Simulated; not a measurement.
**Band-structure calculation, with input and output: V**

V (Im-3m, 1 atom in the cell), computed with DFT r2SCAN, scalar-relativistic, plane waves, PAW, spin-polarised.

The structure derives from an entry of the Crystallography Open Database. Figures and captions count atoms from 1; the log counts them from 0 in places.

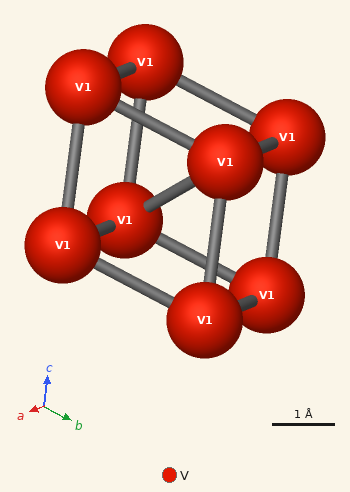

*The structure as given in the input (ball-and-stick view of the cell of the calculation, seen slightly off an axis; atoms are numbered from 1 in the order of the input). An atom can appear more than once, as a periodic image.*

Near neighbours in the periodic cell (some may lie outside the picture): V has 8 V at 2.60 Å.

## Input file
```yaml
crystal:
  lattice:
    - [-1.4986106527, 1.4986106527, 1.4986106527]
    - [1.4986106527, -1.4986106527, 1.4986106527]
    - [1.4986106527, 1.4986106527, -1.4986106527]
  atoms:
    - { symbol: V, position: [0.0, 0.0, 0.0], spin: 2.0 }
basis:
  ecutwfc: 500
kpoints:
  mp_grid: { grid: [20, 20, 20] }
  band_path:
    path:
      - [[0.0, 0.0, 0.0], [0.5, -0.5, 0.5], [0.0, 0.0, 0.5], [0.0, 0.0, 0.0], [0.25, 0.25, 0.25], [0.5, -0.5, 0.5]]
      - [[0.25, 0.25, 0.25], [0.0, 0.0, 0.5]]
    npoints: 14
hamiltonian:
  xc: r2scan
scf:
  occupations: { method: gaussian, width: 0.1 }
  n_extra_bands: 6
output:
  forces: true
  stress: true
  eigenvalues: true
  populations: true
  dos: { projected: true, de: 0.02, nscf_kmesh: { grid: [30, 30, 30] } }
  bader: true
  write_density: true
  write_potential: true
  elf: true
  volumetric_format: npy
magnetization:
  spin_polarized: true
```

Command:
```bash
dft run input.yaml --threads 1 --pin off --max-ram 2560MiB --backend cpu --events-out ev --progress --plain --runs-dir out
```

## Output
```
scf.n_extra_bands = 6 over 7 filled bands (N_el = 13.0): the run solves 13 bands
Engine: dft, aarch64-unknown-linux-gnu
Pseudopotentials: kind: paw
Pseudopotential: V, paw, valence charge 13, recommended cutoff 500 eV (meta_gga), V.paw
Functional definition: r2SCAN
  parameter k0 = 0.174
  parameter k1 = 0.065
  parameter a1 = 4.9479
  exchange = r2scan_x(k0 = k0, k1 = k1, a1 = a1)
  correlation = r2scan_c
Crystal: 1 atoms, lattice volume = 13.463 Å³
Basis set: ecut = 500 eV, 321 PW (Γ), exchange–correlation on 80×80×80 points (64 copies of the dense FFT grid, shifted against one another)
Bands: 13, of which v1, the nominal top of the filled ones, is band 7 counted from 1 (6 counted from 0)
Symmetry: 48 space group operations
Space group: Im-3m (ITA 229), of the structure as read, at distance tolerance 2.4e-5 Å
Magnetic group: BNS 229.140 (UNI 1642), of the structure as read, at distance tolerance 2.4e-5 Å
k-points: 256 of 8000
Non-local potential: V, projectors of the file, l = 0: 3, l = 1: 2, l = 2: 3, l = 3: 1
PAW form: soft (Blöchl's): semilocal exchange-correlation on the pseudo side does not see the compensation charge
PAW frozen core: V, regenerated for the run's functional (the file was generated under x = pbe(κ = 0.804, μ = 0.2195149727645171), c = pbe(β = 0.06672455060314922))
PAW one-centre angular grid: V, 590 points (default); XC on 160 Gauss nodes
Initial density: superposition of atomic densities (chi_scale 0.1, normalization cell)
Starting moments: Σ|m| = 2 μB on 1 of 1 site
Initial wavefunctions: pseudopotential atomic-orbital guess
Functional: x = r2scan, c = r2scan; τ floored in thin density (d = 2e-4 eV/Å³)
SCF iter   1: F=—  HF=-2916.942226 eV  |F-HF|=—  |Δ(HF+E_count)|=         —  Δρ=1.24e-1 (↑1.24e-1 ↓3.64e-2)  dr2=1.59e0  dr2_τ=2.58e-2  dr2_m=6.27e-1  M=1.124 μB ∫|m|=1.124 μB  β_m=0.68  ethr=3.10e-3  ⟨swp⟩=4.8  Hψ=31887  notcnv=0
Mixer restart at iter 1: flushing history
preconditioner: auto → none  [metal: Δε(μ)=0.006 eV  Ē_g=11.616 eV  σ=0.100 eV  W_gap=0.03  n_scr=0 (ndim 8)  ℏωp=22.6 eV  f_vac=0.000  D(μ)=1.28/eV (n_scr^D=12)]
SCF iter   2: F=—  HF=-2916.414229 eV  |F-HF|=—  |Δ(HF+E_count)|=   5.28e-1  Δρ=3.63e-2 (↑3.63e-2 ↓1.75e-2)  dr2=1.21e-1  dr2_τ=3.64e-3  dr2_m=6.85e-2  M=1.085 μB ∫|m|=1.087 μB  β_m=1.00  ethr=3.10e-3  ⟨swp⟩=2.8  Hψ=16311  notcnv=0  defer=817  κ⁻¹=1.0e0(r=1)
SCF iter   3: F=—  HF=-2917.231569 eV  |F-HF|=—  |Δ(HF+E_count)|=         —  Δρ=7.58e-2 (↑7.58e-2 ↓6.05e-2)  dr2=7.42e-2  dr2_τ=2.11e-2  dr2_m=5.61e-1  M=0.215 μB ∫|m|=0.252 μB  β_m=1.00  ethr=9.29e-4  ⟨swp⟩=2.6  Hψ=11875  notcnv=0  defer=817
Mixer restart at iter 3: flushing history
SCF iter   4: F=—  HF=-2917.125411 eV  |F-HF|=—  |Δ(HF+E_count)|=   1.06e-1  Δρ=4.47e-2 (↑4.47e-2 ↓2.42e-2)  dr2=5.37e-1  dr2_τ=4.12e-3  dr2_m=1.70e-2  M=0.348 μB ∫|m|=0.352 μB  β_m=0.49  ethr=3.85e-4  ⟨swp⟩=2.1  Hψ=13422  notcnv=0  defer=866
SCF iter   5: F=—  HF=-2917.038457 eV  |F-HF|=—  |Δ(HF+E_count)|=   8.70e-2  Δρ=1.28e-2 (↑1.28e-2 ↓7.05e-3)  dr2=4.80e-2  dr2_τ=1.04e-3  dr2_m=2.09e-3  M=0.324 μB ∫|m|=0.328 μB  β_m=1.00  ethr=3.85e-4  ⟨swp⟩=2.0  Hψ=13780  notcnv=0  defer=815  κ⁻¹=1.0e0(r=1)
SCF iter   6: F=—  HF=-2917.054159 eV  |F-HF|=—  |Δ(HF+E_count)|=   1.57e-2  Δρ=3.41e-3 (↑2.70e-3 ↓3.41e-3)  dr2=2.69e-3  dr2_τ=7.42e-5  dr2_m=1.96e-4  M=0.298 μB ∫|m|=0.301 μB  β_m=1.00  ethr=3.69e-4  ⟨swp⟩=2.3  Hψ=11541  notcnv=0  defer=814  κ⁻¹=9.5e-3(r=2)
SCF iter   7: F=—  HF=-2917.061004 eV  |F-HF|=—  |Δ(HF+E_count)|=   6.85e-3  Δρ=2.73e-3 (↑2.24e-3 ↓2.73e-3)  dr2=1.15e-3  dr2_τ=4.19e-5  dr2_m=3.34e-4  M=0.271 μB ∫|m|=0.272 μB  β_m=1.00  ethr=2.07e-5  ⟨swp⟩=1.4  Hψ=7524  notcnv=0  defer=814  κ⁻¹=4.6e-4(r=3)
SCF iter   8: F=—  HF=-2917.067642 eV  |F-HF|=—  |Δ(HF+E_count)|=   6.64e-3  Δρ=2.21e-3 (↑2.21e-3 ↓2.21e-3)  dr2=1.08e-5  dr2_τ=2.61e-5  dr2_m=5.98e-4  M=0.188 μB ∫|m|=0.189 μB  β_m=1.00  ethr=8.81e-6  ⟨swp⟩=2.0  Hψ=9902  notcnv=0  defer=814  κ⁻¹=2.1e-5(r=4)
SCF iter   9: F=—  HF=-2917.067738 eV  |F-HF|=—  |Δ(HF+E_count)|=   9.67e-5  Δρ=1.15e-3 (↑8.46e-4 ↓1.15e-3)  dr2=3.13e-5  dr2_τ=4.26e-6  dr2_m=1.18e-4  M=0.105 μB ∫|m|=0.106 μB  β_m=1.00  ethr=8.31e-8  ⟨swp⟩=2.7  Hψ=10588  notcnv=0  defer=813  κ⁻¹=1.2e-5(r=5)
SCF iter  10: F=—  HF=-2917.068232 eV  |F-HF|=—  |Δ(HF+E_count)|=   4.93e-4  Δρ=8.94e-4 (↑8.94e-4 ↓7.06e-4)  dr2=5.32e-6  dr2_τ=2.98e-6  dr2_m=7.85e-5  M=0.053 μB ∫|m|=0.053 μB  β_m=1.00  ethr=8.31e-8  ⟨swp⟩=2.7  Hψ=10705  notcnv=0  defer=816  κ⁻¹=3.1e-6(r=6)
SCF iter  11: F=—  HF=-2917.068321 eV  |F-HF|=—  |Δ(HF+E_count)|=   8.96e-5  Δρ=7.81e-5 (↑3.88e-5 ↓7.81e-5)  dr2=2.66e-7  dr2_τ=7.75e-8  dr2_m=1.35e-7  M=-0.009 μB ∫|m|=0.009 μB  β_m=0.30  ethr=4.09e-8  ⟨swp⟩=3.2  Hψ=11878  notcnv=0  defer=816  κ⁻¹=4.5e-7(r=7)
SCF iter  12: F=—  HF=-2917.068419 eV  |F-HF|=—  |Δ(HF+E_count)|=   9.81e-5  Δρ=5.74e-5 (↑5.74e-5 ↓5.72e-5)  dr2=6.43e-7  dr2_τ=3.24e-8  dr2_m=1.57e-7  M=-0.000 μB ∫|m|=0.001 μB  β_m=1.00  ethr=2.04e-9  ⟨swp⟩=3.0  Hψ=12634  notcnv=0  defer=816  κ⁻¹=1.2e-7(r=8)
SCF iter  13: F=—  HF=-2917.068482 eV  |F-HF|=—  |Δ(HF+E_count)|=   6.32e-5  Δρ=4.50e-5 (↑4.50e-5 ↓3.49e-5)  dr2=1.43e-8  dr2_τ=8.07e-9  dr2_m=1.92e-7  M=0.005 μB ∫|m|=0.005 μB  β_m=1.00  ethr=2.04e-9  ⟨swp⟩=3.0  Hψ=10620  notcnv=0  defer=816  κ⁻¹=1.4e-6(r=8)
SCF iter  14: F=—  HF=-2917.068488 eV  |F-HF|=—  |Δ(HF+E_count)|=   5.82e-6  Δρ=8.83e-6 (↑4.31e-6 ↓8.83e-6)  dr2=7.17e-9  dr2_τ=3.09e-10  dr2_m=3.96e-9  M=0.003 μB ∫|m|=0.003 μB  β_m=1.00  ethr=1.10e-10  ⟨swp⟩=3.1  Hψ=12401  notcnv=0  defer=816  κ⁻¹=5.5e-7(r=8)
SCF iter  15: F=—  HF=-2917.068488 eV  |F-HF|=—  |Δ(HF+E_count)|=   2.19e-7  Δρ=7.38e-6 (↑6.55e-6 ↓7.38e-6)  dr2=2.72e-10  dr2_τ=2.83e-10  dr2_m=5.89e-9  M=0.002 μB ∫|m|=0.002 μB  β_m=1.00  ethr=5.51e-11  ⟨swp⟩=2.0  Hψ=10003  notcnv=0  defer=816  κ⁻¹=9.5e-8(r=8)
SCF iter  16: F=—  HF=-2917.068489 eV  |F-HF|=—  |Δ(HF+E_count)|=   8.87e-8  Δρ=3.89e-6 (↑3.40e-6 ↓3.89e-6)  dr2=4.97e-11  dr2_τ=9.29e-11  dr2_m=1.63e-9  M=0.001 μB ∫|m|=0.001 μB  β_m=1.00  ethr=2.09e-12  ⟨swp⟩=3.5  Hψ=12517  notcnv=0  defer=816  κ⁻¹=3.0e-8(r=8)
SCF iter  17: F=—  HF=-2917.068489 eV  |F-HF|=—  |Δ(HF+E_count)|=   3.95e-9  Δρ=3.41e-6 (↑3.05e-6 ↓3.41e-6)  dr2=2.59e-11  dr2_τ=7.39e-11  dr2_m=1.28e-9  M=0.001 μB ∫|m|=0.001 μB  β_m=1.00  ethr=1.00e-12  ⟨swp⟩=2.0  Hψ=10009  notcnv=0  defer=816  κ⁻¹=1.9e-9(r=8)
SCF iter  18: F=—  HF=-2917.068489 eV  |F-HF|=—  |Δ(HF+E_count)|=   2.02e-8  Δρ=1.52e-6 (↑1.43e-6 ↓1.52e-6)  dr2=2.50e-12  dr2_τ=1.55e-11  dr2_m=2.66e-10  M=0.000 μB ∫|m|=0.000 μB  β_m=1.00  ethr=1.00e-12  ⟨swp⟩=3.0  Hψ=13307  notcnv=0  defer=816  κ⁻¹=8.6e-10(r=8)
SCF iter  19: F=—  HF=-2917.068489 eV  |F-HF|=—  |Δ(HF+E_count)|=   6.92e-9  Δρ=4.43e-7 (↑4.43e-7 ↓3.98e-7)  dr2=4.83e-13  dr2_τ=1.16e-12  dr2_m=2.15e-11  M=0.000 μB ∫|m|=0.000 μB  β_m=1.00  ethr=1.00e-12  ⟨swp⟩=3.6  Hψ=13275  notcnv=0  defer=816  κ⁻¹=1.7e-8(r=8)
SCF iter  20: F=—  HF=-2917.068489 eV  |F-HF|=—  |Δ(HF+E_count)|=  2.21e-10  Δρ=5.63e-7 (↑5.39e-7 ↓5.63e-7)  dr2=1.21e-13  dr2_τ=1.58e-12  dr2_m=3.74e-11  M=-0.000 μB ∫|m|=0.000 μB  β_m=1.00  ethr=1.00e-12  ⟨swp⟩=7.3  Hψ=33993  notcnv=0  κ⁻¹=1.3e-8(r=8)
SCF iter  21: F=-2917.068489 eV  HF=-2917.068489 eV  |F-HF|=7.73e-12  |Δ(HF+E_count)|=  7.64e-11  Δρ=1.21e-7 (↑1.21e-7 ↓8.27e-8)  dr2=2.84e-13  dr2_τ=5.23e-14  dr2_m=1.25e-12  M=0.000 μB ∫|m|=0.000 μB  ethr=1.00e-12  ⟨swp⟩=5.0  Hψ=19571  notcnv=0
SCF 1 converged in 21 iterations: F = -2917.068489 eV  dr2 = 2.84e-13
  greatest PAW one-centre occupation: 1.000 electrons in one spin orbital (limit 2), on the V atom at site 0 (counted from 0), in its partial waves of l = 1
```

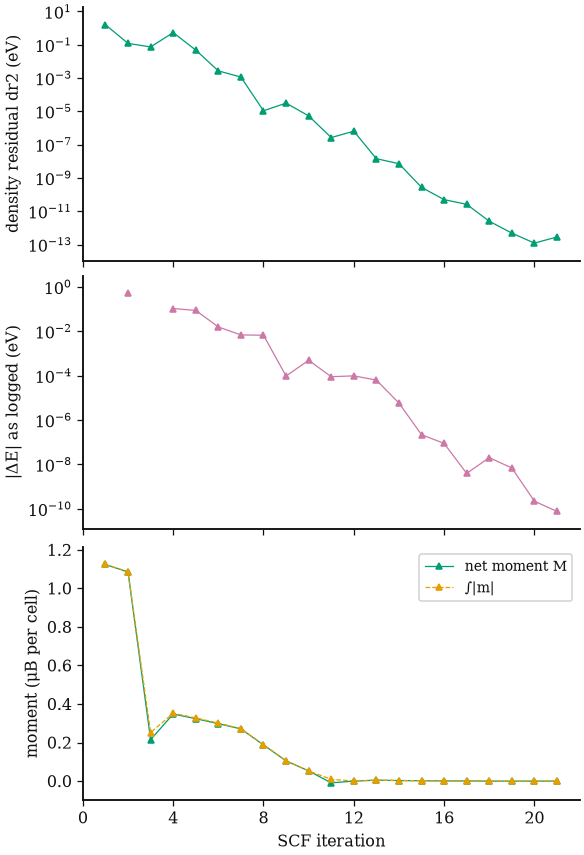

*Convergence of the self-consistent field: density residual dr2, size of the energy change and magnetic moment against the SCF iteration.*

The residual falls unevenly and jumps up by a factor of two or more 4 times on the way down. The net moment goes from 1.1 to 0.0 μB per cell, and ∫|m| falls to zero.

```
WARN: the starting moments were not kept: the SCF closed with an absolute magnetisation of 2.3e-6 μB, where they sum to 2 μB in size (1 site). That is at most 0.1 of that sum. Measured as dr2_m measures the in/out step, that magnetisation stands 3.7e-12 eV from none, at or under the dr2_threshold of 1.0e-7 eV: it is no larger than a step whose dr2_m would equal this threshold. The system may hold no moment; this SCF shows only that its start led to no more than that. To try another start: raise the starting moments (crystal.atoms[].spin, magnetization.per_species, magnetization.initial_magnetization, or on a non-collinear deck that types none of these the spinor_matrix: blocks that start its atoms; where the total moment is fixed, keep their sum and leave initial_magnetization as it is; typed ones take the place of any that the run laid by itself, positive ones on a crystal's lanthanoids without a Hubbard term where scf.initial_density.shell_occupations: [] is typed) or, if the notice of its spin-set hold's release reads "site moments contracting" or "site moments show no strong build", lengthen the hold (scf.mixing.spin_hold: { on: { confirm: 4 } }). Each may lead to a state that holds a moment. A second SCF, from the converged charge density, with the starting moments and any scf.initial_density.shell_occupations laid on it anew, would have followed, and was not run: the deck does not ask for one (magnetization.retry_lost_moments is false, the default). To let it run, set magnetization.retry_lost_moments: true and run the deck again, where that key's refused combinations let it; where memory then withholds it, that run's warning says so.
this state was not tested for a lower state beside it, because the mixer in use, unlike msr1, does not test its closes by its own steps (another_mixer; see scf.mixing.algorithm and scf.lower_state_search)
NSCF: frozen V_eff on 86 k-points
NSCF: frozen V_eff on 752 k-points
SCF converged after 21 iterations
Magnetization: 0.0000 μB (6.5000 up, 6.5000 down)
Absolute magnetization: 0.0000 μB (∫|ρ↑−ρ↓|, with the PAW one-centre terms)
Spin contamination: 0.0000 ħ² per cell (⟨S²⟩ above its minimum at these occupations)
Per-site moments (μB) at R_I (Å): [(2.002562508452972e-6, 1.0707137888866474)]
Free energy (F): -2917.068489 eV
Harris-Foulkes:  -2917.068489 eV  (|F-HF|=7.73e-12)
Internal energy: -2917.060250 eV  (E = F + TS)
E sigma→0 (E₀):  -2917.064369 eV
Entropy (-TS):   -0.008239 eV (-8.239 meV/atom)
Fermi energy:    16.469653 eV
--- Per-component energies (eV) ---
  E_band       = -159.830800
  E_kinetic    = 336.303498
  E_local      = -890.275929  (includes V_loc(G=0)·N_el)
  E_nonlocal   = -45.848502
  E_hartree    = 408.225868
  E_xc         = -126.689757
  E_vxc        = -184.445716  (∫ρ·V_xc dr)
  E_paw        = -1121.104659  (= ΣΔE_a)
  E_vpaw       = -204.370569  (= ΣTr[D̂ρ^β])
  E_aug_tail   = 0.000177  (compensation charges beyond the density's cutoff)
  E_vtau       = 12.354525  (kinetic-family band-sum trace: ∫τ·v_τ [+ j·A + Jᵃ·Aᵃ] dr)
  E_ewald      = -1477.405166
  E_core_change = -0.265781  (= ΣΔE_core)
  E_smearing   = -0.008239  (= −TS)
  E_closure    = -0.000000  (closes the sum)
  Σ components = -2917.068489   (vs F -2917.068489, Δ=0.00e0)
--- Forces (eV/Å), atoms counted from 1 ---
  atom   1  V     -0.00000000     0.00000000     0.00000000
  max |Σ_I F_I| component: 8.83e-32 eV/Å
--- Stress (GPa, compression-positive) ---
       -2.841747      -0.000000      -0.000000
       -0.000000      -2.841747       0.000000
       -0.000000       0.000000      -2.841747
  P = ⅓ Tr σ = -2.8417 GPa (-28.417 kbar)
--- Band table (eV; the first three rows and the last of 512) ---
  k-point 0 ↑: bands = ["-49.8591", "-21.9909", "-21.9909", "-21.9909", "9.4128", "16.9499", "16.9499", "16.9499", "19.1298", "19.1298", "37.8271", "37.8271", "37.8271"]
  k-point 1 ↑: bands = ["-49.8542", "-22.0149", "-21.9982", "-21.9911", "9.5189", "16.9041", "16.9399", "17.0244", "19.0755", "19.1324", "37.6147", "37.8079", "37.9123"]
  k-point 2 ↑: bands = ["-49.8399", "-22.0843", "-22.0191", "-21.9916", "9.8307", "16.7733", "16.8981", "17.2442", "18.9425", "19.1419", "37.0000", "37.6866", "38.1533"]
  k-point 255 ↓: bands = ["-49.5154", "-22.6257", "-22.6257", "-22.6257", "13.3632", "13.3632", "20.3484", "20.3484", "20.3484", "27.1543", "27.1543", "27.1543", "33.8492"]
--- Löwdin populations: 1 site ---
  site symbol       q [e]    m [muB]
     0      V     12.8504     0.0000
  spilling = 0.011507 (of n_electrons = 13.000000)
--- Bader charges: 1 site ---
  site symbol  charge [e]  shift [e]    m [muB]
     0      V      0.0000     0.0000     0.0000
  estimated error of the sums over rays = 4.6e-7 e
```

## File bader_charges.tsv
```
# site	symbol	x_ang	y_ang	z_ang	partial_charge_e	electrons	volume_ang3	relative_density_drop	shared_charge_e	partial_wave_shift_e	spin_moment_mub
# quadrature_error_electrons = 4.6e-7
0	V	0.0000	0.0000	0.0000	0.00000	23.00000	13.46	-	0.00000	0.00000	0.00000
```

## File populations.tsv
```
# site	symbol	l	j	q_up	q_dn
# orbitals = lowdin
# n_electrons = 13.000000
# spilling = 0.011507
0	V	0_3S	-	0.991392	0.991392
0	V	0_4S	-	0.425659	0.425659
0	V	1_3P	-	2.994213	2.994213
0	V	2_3D	-	2.013938	2.013936
```

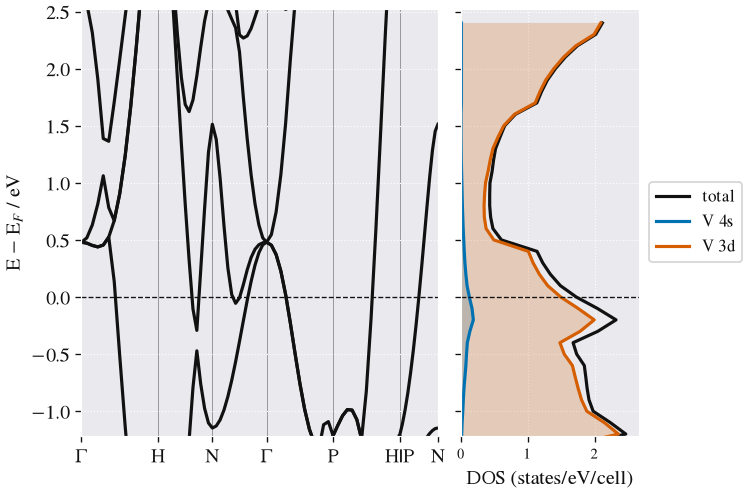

*Band structure along Γ–H–N–Γ–P–H|P–N and density of states (projected on Löwdin-orthogonalised atomic shells), with energies from the Fermi level.*

Bands cross the Fermi level: a metal at this level of theory.

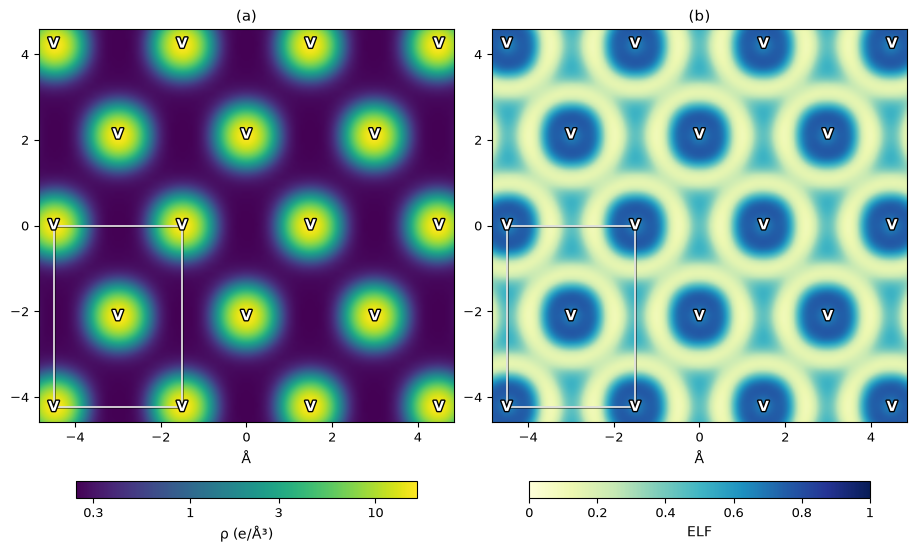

*(a) valence charge density (pseudo); (b) ELF on the (101̄) plane of the conventional cell.*

V–V (2.60 Å): ρ is about 0.29 e/Å³ halfway; the ELF is about 0.25 at the midpoint; no shared electron pair. Away from the nuclei the density in this plane falls to 0.24 e/Å³ at its lowest. The strong features right at V lie inside the PAW spheres (semicore, d or f shells) and say nothing about bonding. The fields are those of the smooth PAW valence density.

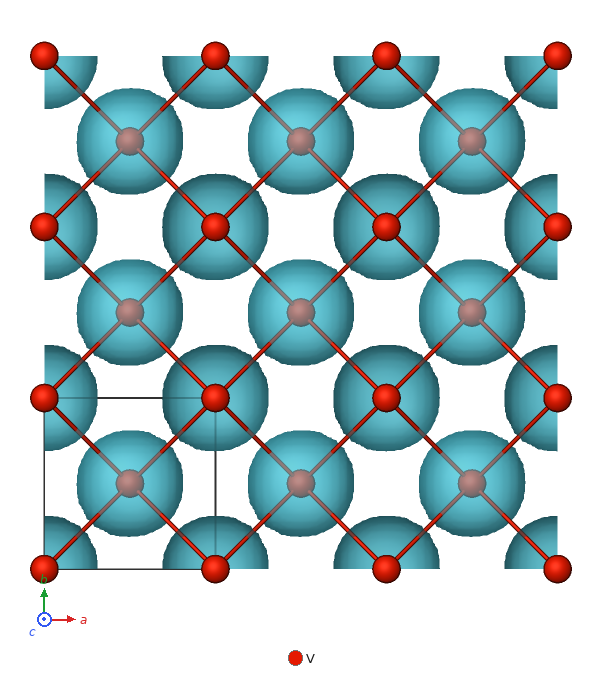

*Isosurface of the valence electron density at 0.5 e/Å³ (cyan), seen along the c axis. Sticks mark near contacts. The outline is the cell set on symmetry axes.*

At this value the density breaks into separate islands; it holds about 75 % of the electrons treated as valence (semicore included). It is pinched off along the V–V (2.60 Å) contacts. On the grid the lowest density along these lines, outside the cores, is 0.29 e/Å³ (V–V, 2.60 Å).

## Results in brief

| quantity | value |
| --- | --- |
| outcome | converged |
| space group (tolerance 0.01 Å) | Im-3m (229) |
| electrons treated | 13 |
| free energy | −2917.0685 eV |
| Fermi energy | 16.470 eV |
| gap on the k-point mesh | none (metallic) |
| net moment of the cell | 0.00 μB |
| integrated absolute moment | 0.00 μB |
| pressure | −2.84 GPa |
| largest force (length of the vector) | under 0.001 eV/Å |
| hardware | 1 thread of Arm Neoverse V2, 24 GiB of memory available, shared host |
| wall time | 39 s |
| peak memory | 0.42 GiB |

## Notes

The electronic state found may not be the lowest one. The program warns: some starting moments were not kept; the state was not tested for a lower one.
